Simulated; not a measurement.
# ZnGa₂S₄: crystal structure

ZnGa₂S₄, tetragonal, space group I4̄ (No. 82), with a = 5.190 Å and c = 10.223 Å. Cell and atoms were relaxed with LDA.

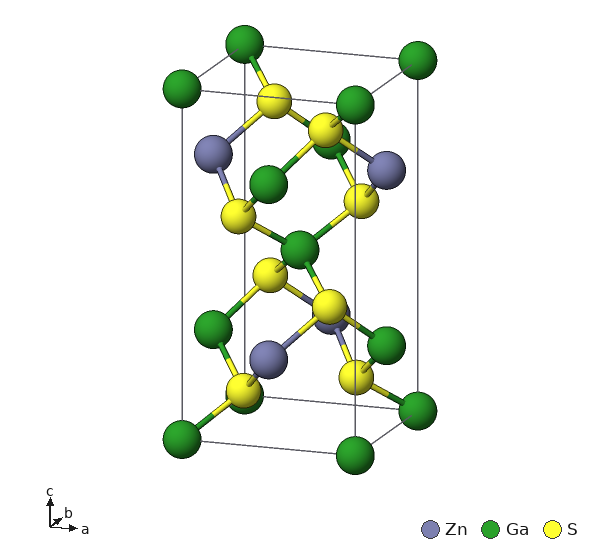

The picture shows more atoms than one cell owns: a corner is shared by eight cells, an edge by four and a face by two. That gives:

| element | place | drawn | share of each | atoms |
| --- | --- | --- | --- | --- |
| Zn | on a face | 4 | 1/2 | 2 |
| Ga | at a corner | 8 | 1/8 | 1 |
| Ga | on a face | 4 | 1/2 | 2 |
| Ga | inside | 1 | 1 | 1 |
| S | inside | 8 | 1 | 8 |

So the cell holds 2 Zn, 4 Ga and 8 S, which is two formula units of ZnGa₂S₄.

Its volume is 275.36 Å³ and the atoms in it weigh 666.13 u, so the density is 666.13 × 1.6605 / 275.36 = 4.02 g/cm³.

The run says nothing on whether this crystal structure is the stable one.

Cost of the run (cell relaxation, LDA, ZnGa2S4, 7 atoms, k-mesh 7×7×7, cutoff 420 eV): 97 s of wall time on 1 thread of Arm Neoverse V2, shared host.
